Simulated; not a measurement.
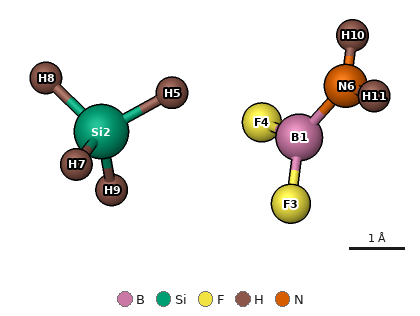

Figure 1. The input geometry (ball-and-stick view, seen at a tilt; atoms are numbered from 1 in the order of the input). Bond lengths as drawn: B–F 1.33 Å, B–N 1.39 Å, H–N 1.00 Å and H–Si 1.48 to 1.49 Å.

BSiNH$_{6}$F$_{2}$: single-point calculation

BSiNH$_{6}$F$_{2}$, computed with RKS PBE0-D4/def2-TZVPP.

The geometry is the product side of a reaction. The reaction was set up to form B1–N6 and Si2–H5 and to break B1–Si2 and H5–N6 (atoms counted from 1 in the order of the input); sticks are drawn by distance alone. The geometry comes from this level: PBE0-D4/def2-TZVP.

## The input
```yaml
crystal:
  periodic: [false, false, false]
  atoms:
    - {symbol: B, position_ang: [-1.453657, 0.076873, -0.714073]}
    - {symbol: Si, position_ang: [1.861171, -0.858455, 0.936059]}
    - {symbol: F, position_ang: [-0.851286, -0.630683, -1.665839]}
    - {symbol: F, position_ang: [-1.849460, -0.571861, 0.377644]}
    - {symbol: H, position_ang: [1.115949, 0.362775, 0.533793]}
    - {symbol: N, position_ang: [-1.670943, 1.443802, -0.859556]}
    - {symbol: H, position_ang: [3.167251, -0.882901, 0.229698]}
    - {symbol: H, position_ang: [2.096033, -0.821144, 2.401939]}
    - {symbol: H, position_ang: [1.076260, -2.065492, 0.583277]}
    - {symbol: H, position_ang: [-2.117559, 1.995430, -0.150271]}
    - {symbol: H, position_ang: [-1.373956, 1.951557, -1.672474]}
basis:
  gaussian: {orbitals: def2-TZVPP}
hamiltonian: {xc: pbe0, dispersion: d4}
output: {orbitals: {seedname: orbitals}}
```

Launched with:
```bash
dft run in.yaml --threads 8 --pin off --events-out ev --progress --plain --max-ram 19148MiB
```

## The program's output
```
Functional definition: PBE0
  name "PBE0"
  cite "Adamo & Barone, J. Chem. Phys. 110, 6158 (1999) doi:10.1063/1.478522"
  cite "Perdew, Burke & Ernzerhof, Phys. Rev. Lett. 77, 3865 (1996) doi:10.1103/PhysRevLett.77.3865"
  parent pbe
  parameter a = 0.25
  parameter kappa = 0.804
  parameter beta = 0.06672455060314922
  exchange = (1 - a)*pbe_x(kappa = kappa, mu = beta*pi^2/3) + a*exact_x
  correlation = pbe_c(beta = beta)
1281 factors; their error is unknown
mean field evaluation 1: about -15565.3518 eV, gradient 6.3e1 eV
mean field evaluation 2: about -15561.2922 eV, gradient 7.7e1 eV
mean field evaluation 4: about -15571.9213 eV, gradient 3.1e0 eV
mean field evaluation 8: about -15571.9360 eV, gradient 1.3e-2 eV
mean field evaluation 16: about -15571.9803 eV, gradient 7.7e-5 eV
mean field -15571.98027884 eV, -572.2597201801 hartree, gradient 7.7e-5 eV, S^2 0.000000; 0 other end points of the search recorded, 0 dependent functions left out
reference -15571.98031632 eV, -572.2597215572 hartree; 25, 25 occupied and 225, 225 virtual orbitals, 1281 factors
Total energy: -15572.11484910 eV, -572.2646655457 hartree
```

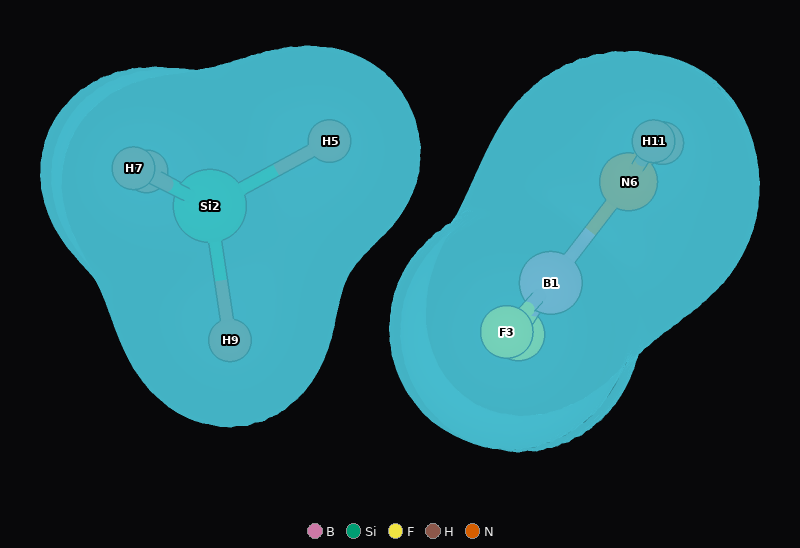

Figure 2. Isosurface of the electron density at 0.05 e/Å³ (cyan), seen face on. At this value the surface falls into two separate pieces. It is pinched off along the Si···B (3.82 Å) contacts. On the grid the lowest density along these lines, outside the cores, is 0.03 e/Å³ (Si···B, 3.82 Å), 1.5 e/Å³ (B–F, 1.33 Å), 1.6 e/Å³ (B–N, 1.39 Å) and 2.4 e/Å³ (N–H, 1.00 Å).

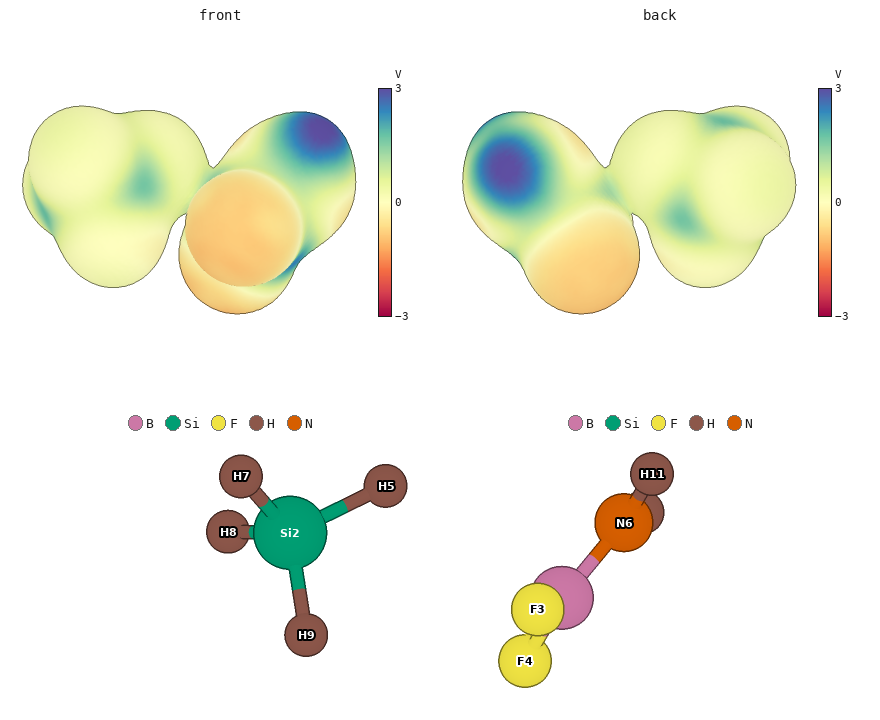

Figure 3. The electrostatic potential painted on the density surface at 0.004 e/bohr³, seen at a tilt and from behind; the colour scale runs from red (negative) to blue (positive). The bare structure is drawn below in the same view.

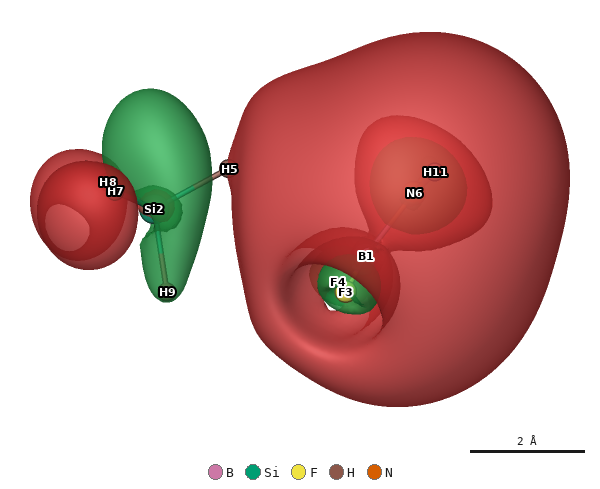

Figure 4. The LUMO at ±0.04 Å⁻³ᐟ² (green and red are the two phases), seen face on. Its weight (Hirshfeld) is mainly on B1 (25 %), H10 (20 %), H11 (20 %), N6 (15 %) and Si2 (10 %). Its energy is 0.61 eV.

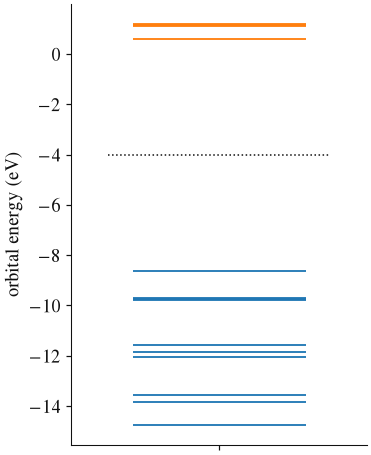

Figure 5. Orbital energies near the frontier; the dotted line parts filled from empty levels, and levels within 0.02 eV of each other stand side by side. Highest filled −8.64 eV, lowest empty 0.61 eV, 9.25 eV apart.

## Summary

- outcome: converged
- total energy: −15572.1148 eV
- mean-field energy: −15571.9803 eV
- dispersion energy: −0.1345 eV
- SCF solution under orbital rotations: stable
- HOMO: −8.64 eV
- LUMO: 0.61 eV
- hardware: 8 threads of Intel Xeon, 31 GiB of memory available, shared host
- wall time: 1.1 s (CPU time 6.9 s)
- peak memory: 0.58 GiB
